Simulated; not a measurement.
# C₂H₆BN: single points with varied inputs, part 2 of 2

Gaussian basis; the settings change from run to run.

## (7) PBE0-DH/ANO-RCC-VTZP

This run has charge -1, multiplicity 2, density fitting with cc-pVTZ-jkfit.

in.yaml reads:

```yaml
crystal:
  periodic: [false, false, false]
  atoms:
    - {symbol: B, position_ang: [-1.493611, 0.697037, -0.363482]}
    - {symbol: C, position_ang: [0.047632, 0.570852, -0.216390]}
    - {symbol: N, position_ang: [0.513667, -0.213456, 0.894224]}
    - {symbol: C, position_ang: [1.225195, -1.222039, 0.653596]}
    - {symbol: H, position_ang: [-1.920991, 1.252112, -1.334176]}
    - {symbol: H, position_ang: [-2.242939, 0.297156, 0.475511]}
    - {symbol: H, position_ang: [0.521381, 0.303779, -1.178384]}
    - {symbol: H, position_ang: [0.336535, 1.626013, -0.045903]}
    - {symbol: H, position_ang: [1.571358, -1.841839, 1.479686]}
    - {symbol: H, position_ang: [1.524772, -1.520715, -0.361683]}
basis:
  gaussian: {orbitals: ANO-RCC-VTZP, fitting: {mean_field: cc-pVTZ-jkfit}}
total_charge: -1
magnetization: {spin_polarized: true, initial_magnetization: 1}
hamiltonian: {xc: {name: PBE0-DH}}
```

The run is started by

```console
> dft run in.yaml --threads 2 --pin off --events-out ev --progress --plain --max-ram 4352MiB
```

The program printed, cut to the lines that bear on the results:

```text
Functional definition: PBE0-DH
  name "PBE0-DH"
  cite "Brémond & Adamo, J. Chem. Phys. 135, 024106 (2011) doi:10.1063/1.3604569"
  cite "Perdew, Burke & Ernzerhof, Phys. Rev. Lett. 77, 3865 (1996) doi:10.1103/PhysRevLett.77.3865"
[...]
496 factors; integrals over basis functions are off by at most 4.1e-1 eV
[...]
mean field -4331.40656213 eV, -159.1762552255 hartree, gradient 4.7e-6 eV, S^2 0.755582; 6 other end points of the search recorded, 0 dependent functions left out
4 core orbitals not correlated: weight in the atoms' cores, before any rotation towards them, 1.000 or more for the frozen orbitals, at most 0.000 for the correlated occupied ones
reference -4331.40660219 eV, -159.1762566978 hartree; 12, 11 occupied and 188, 189 virtual orbitals, 496 factors
second order -22.53505058 eV of doubles, -0.00000000 eV of singles
Total energy: -4334.22348352 eV, -159.2797751770 hartree
Relativity: scalar
```

Wall time 23 s (2 threads of Arm Neoverse V1, shared host); peak memory 0.63 GiB.

⟨S²⟩ 0.756.

## (8) rPW86-PBE/STO-3G

Set apart from the defaults: charge -1, multiplicity 2, coordinates scaled by 1.12, D3(BJ) with three-body dispersion.

in.yaml reads:

```yaml
crystal:
  periodic: [false, false, false]
  atoms:
    - {symbol: B, position_ang: [-1.672845, 0.780682, -0.407100]}
    - {symbol: C, position_ang: [0.053348, 0.639354, -0.242357]}
    - {symbol: N, position_ang: [0.575306, -0.239070, 1.001531]}
    - {symbol: C, position_ang: [1.372218, -1.368684, 0.732028]}
    - {symbol: H, position_ang: [-2.151510, 1.402365, -1.494277]}
    - {symbol: H, position_ang: [-2.512091, 0.332815, 0.532572]}
    - {symbol: H, position_ang: [0.583947, 0.340232, -1.319790]}
    - {symbol: H, position_ang: [0.376919, 1.821134, -0.051412]}
    - {symbol: H, position_ang: [1.759921, -2.062860, 1.657249]}
    - {symbol: H, position_ang: [1.707745, -1.703200, -0.405085]}
basis:
  gaussian: {orbitals: STO-3G}
total_charge: -1
magnetization: {spin_polarized: true, initial_magnetization: 1}
hamiltonian: {xc: {name: rPW86-PBE}, dispersion: d3bjatm}
```

Same command.

The program printed:

```text
Functional definition: rPW86-PBE
  name "rPW86-PBE"
  cite "Murray, Lee & Langreth, J. Chem. Theory Comput. 5, 2754 (2009) doi:10.1021/ct900365q"
  cite "Perdew, Burke & Ernzerhof, Phys. Rev. Lett. 77, 3865 (1996) doi:10.1103/PhysRevLett.77.3865"
  parent pbe
  exchange = rpw86_x
  correlation = pbe_c
357 factors; integrals over basis functions are off by at most 6.9e-5 eV
mean field evaluation 1: about -4283.9396 eV, gradient 1.7e1 eV
mean field evaluation 2: about -4249.4779 eV, gradient 5.0e1 eV
mean field evaluation 4: about -4283.7196 eV, gradient 1.5e1 eV
mean field evaluation 8: about -4283.4104 eV, gradient 1.4e1 eV
mean field evaluation 16: about -4286.5487 eV, gradient 5.4e-5 eV
mean field -4286.54870396 eV, -157.5277593435 hartree, gradient 4.8e-5 eV, S^2 0.753807; 1 other end points of the search recorded, 0 dependent functions left out
reference -4286.54878147 eV, -157.5277621919 hartree; 16, 15 occupied and 10, 11 virtual orbitals, 357 factors
Total energy: -4286.70361776 eV, -157.5334523205 hartree
```

Wall time 3.9 s (2 threads of Arm Neoverse V1, shared host).

⟨S²⟩ 0.754.

## (9) B3LYP5/cc-pVDZ

Set apart from the defaults: density fitting with def2-universal-jkfit, high accuracy.

in.yaml reads:

```yaml
crystal:
  periodic: [false, false, false]
  atoms:
    - {symbol: B, position_ang: [-1.493611, 0.697037, -0.363482]}
    - {symbol: C, position_ang: [0.047632, 0.570852, -0.216390]}
    - {symbol: N, position_ang: [0.513667, -0.213456, 0.894224]}
    - {symbol: C, position_ang: [1.225195, -1.222039, 0.653596]}
    - {symbol: H, position_ang: [-1.920991, 1.252112, -1.334176]}
    - {symbol: H, position_ang: [-2.242939, 0.297156, 0.475511]}
    - {symbol: H, position_ang: [0.521381, 0.303779, -1.178384]}
    - {symbol: H, position_ang: [0.336535, 1.626013, -0.045903]}
    - {symbol: H, position_ang: [1.571358, -1.841839, 1.479686]}
    - {symbol: H, position_ang: [1.524772, -1.520715, -0.361683]}
basis:
  gaussian: {orbitals: cc-pVDZ, fitting: {mean_field: def2-universal-jkfit}}
hamiltonian: {xc: {name: B3LYP5}}
accuracy: high
```

The command is unchanged.

The program printed, cut to the lines that bear on the results:

```text
Functional definition: B3LYP5
  name "B3LYP5"
  cite "Stephens, Devlin, Chabalowski & Frisch, J. Phys. Chem. 98, 11623 (1994) doi:10.1021/j100096a001"
  cite "Becke, Phys. Rev. A 38, 3098 (1988) doi:10.1103/PhysRevA.38.3098"
  cite "Lee, Yang & Parr, Phys. Rev. B 37, 785 (1988) doi:10.1103/PhysRevB.37.785"
  cite "Vosko, Wilk & Nusair, Can. J. Phys. 58, 1200 (1980) doi:10.1139/p80-159"
[...]
410 factors; integrals over basis functions are off by at most 2.5e-1 eV
[...]
mean field -4333.86880916 eV, -159.2667411348 hartree, gradient 2.8e-8 eV, S^2 0.000000; 0 other end points of the search recorded, 0 dependent functions left out
reference -4333.86885100 eV, -159.2667426726 hartree; 15, 15 occupied and 71, 71 virtual orbitals, 410 factors
Total energy: -4333.86885100 eV, -159.2667426726 hartree
```

Run time: 2.1 s. Hardware: 2 threads of Arm Neoverse V1, shared host.

## (10) PBE/STO-3G

Options: charge +1, multiplicity 2, restricted open-shell orbitals, atoms shaken by 0.15 Å, high accuracy.

in.yaml reads:

```yaml
crystal:
  periodic: [false, false, false]
  atoms:
    - {symbol: B, position_ang: [-1.575456, 0.833603, -0.322198]}
    - {symbol: C, position_ang: [0.022294, 0.370779, -0.286108]}
    - {symbol: N, position_ang: [0.493256, -0.302514, 0.636577]}
    - {symbol: C, position_ang: [1.072985, -1.039368, 0.517555]}
    - {symbol: H, position_ang: [-1.548809, 1.178622, -1.220923]}
    - {symbol: H, position_ang: [-2.441622, 0.449855, 0.406672]}
    - {symbol: H, position_ang: [0.735468, 0.265581, -1.204817]}
    - {symbol: H, position_ang: [0.151274, 1.559421, -0.223145]}
    - {symbol: H, position_ang: [1.944175, -1.984204, 1.424031]}
    - {symbol: H, position_ang: [1.558577, -1.568280, -0.392960]}
basis:
  gaussian: {orbitals: STO-3G}
total_charge: 1
magnetization: {spin_polarized: false, initial_magnetization: 1}
hamiltonian: {xc: {name: PBE}}
accuracy: high
output: {forces: true}
```

The command is unchanged.

The program printed, cut to the lines that bear on the results:

```text
Functional definition: PBE
  name "PBE"
  cite "Perdew, Burke & Ernzerhof, Phys. Rev. Lett. 77, 3865 (1996) doi:10.1103/PhysRevLett.77.3865"
  parent pbe
[...]
518 factors; integrals over basis functions are off by at most 2.7e-8 eV
[...]
mean field -4253.21231357 eV, -156.3026695927 hartree, gradient 8.5e-8 eV, S^2 0.750000; 2 other end points of the search recorded, 0 dependent functions left out
[...]
reference -4253.21231609 eV, -156.3026696853 hartree; 15, 14 occupied and 11, 12 virtual orbitals, 518 factors
Total energy: -4253.21231609 eV, -156.3026696853 hartree
Atom 0 at    -1.575456     0.833603    -0.322198 Å, force     1.810123    -6.686984     8.477264 eV/Å
Atom 1 at     0.022294     0.370779    -0.286108 Å, force    -8.387696    14.783919   -11.055445 eV/Å
Atom 2 at     0.493256    -0.302514     0.636577 Å, force   -39.088965    49.566224    17.116144 eV/Å
Atom 3 at     1.072985    -1.039368     0.517555 Å, force    50.457802   -64.026842    -5.678802 eV/Å
Atom 4 at    -1.548809     1.178622    -1.220923 Å, force    -1.431921     5.041188   -10.529210 eV/Å
Atom 5 at    -2.441622     0.449855     0.406672 Å, force     0.578063     0.726399     0.077197 eV/Å
Atom 6 at     0.735468     0.265581    -1.204817 Å, force    -2.076517    -0.000401     0.530185 eV/Å
Atom 7 at     0.151274     1.559421    -0.223145 Å, force     0.312612    -1.247495     1.032748 eV/Å
Atom 8 at     1.944175    -1.984204     1.424031 Å, force    -1.729002     1.811796    -0.734801 eV/Å
Atom 9 at     1.558577    -1.568280    -0.392960 Å, force    -0.444499     0.032196     0.764721 eV/Å
Dipole moment:     0.784965    -0.462936     0.124834 e Å
```

It took 3.3 s on 2 threads of Arm Neoverse V1, shared host.

Largest force 81.717 eV/Å.

## (11) All runs side by side

| level | charge | multiplicity | geometry | functions | energy (eV) | time |
| --- | --- | --- | --- | --- | --- | --- |
| PBE0/cc-pVTZ-DK | 1 | 2 | relaxed | 204 | -4324.652 | 10 s |
| CAM-B3LYP/6-31G | 0 | 1 | relaxed | 48 | -4332.484 | 1.1 s |
| r2SCAN0/aug-cc-pVTZ | 1 | 2 | shaken | 322 | -4324.958 | 37 s |
| wPBEh/ANO-RCC-VTZP | -1 | 2 | relaxed | 204 | -4334.549 | 43 s |
| revPBE/cc-pVTZ | 0 | 1 | relaxed | 204 | -4337.118 | 1.9 s |
| PBE0-DH/ANO-RCC-VTZP | -1 | 2 | relaxed | 204 | -4334.223 | 23 s |
| rPW86-PBE/STO-3G | -1 | 2 | scaled | 26 | -4286.704 | 3.9 s |
| B3LYP5/cc-pVDZ | 0 | 1 | relaxed | 86 | -4333.869 | 2.1 s |
| PBE/STO-3G | 1 | 2 | shaken | 26 | -4253.212 | 3.3 s |

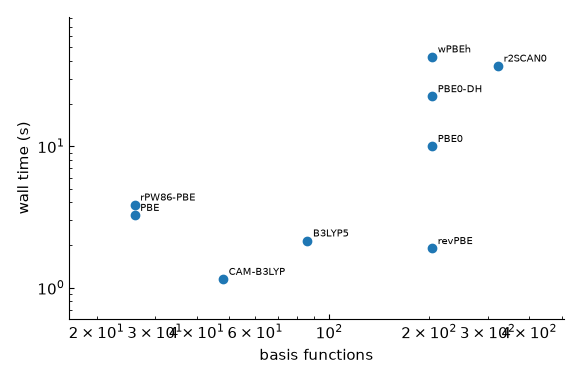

Wall time against the number of basis functions (shared host).

## (12) Outcome

This closing draws on all 2 parts.

```
                                         quantity                     value
                                             runs                         9
                                         quickest    CAM-B3LYP/6-31G, 1.1 s
                                          slowest  wPBEh/ANO-RCC-VTZP, 43 s
spread of total energies, same state and geometry                    4.6 eV
```

What this shows: wPBEh/ANO-RCC-VTZP took 37 times as long as CAM-B3LYP/6-31G. The jobs differ in tasks and options as well as level. The totals spread over 5 eV; they can't be compared across methods or bases. At the PBE0-D4/def2-TZVP geometry and in the same state, runs without warnings or point charges leave forces up to 1.30 eV/Å (CAM-B3LYP/6-31G).
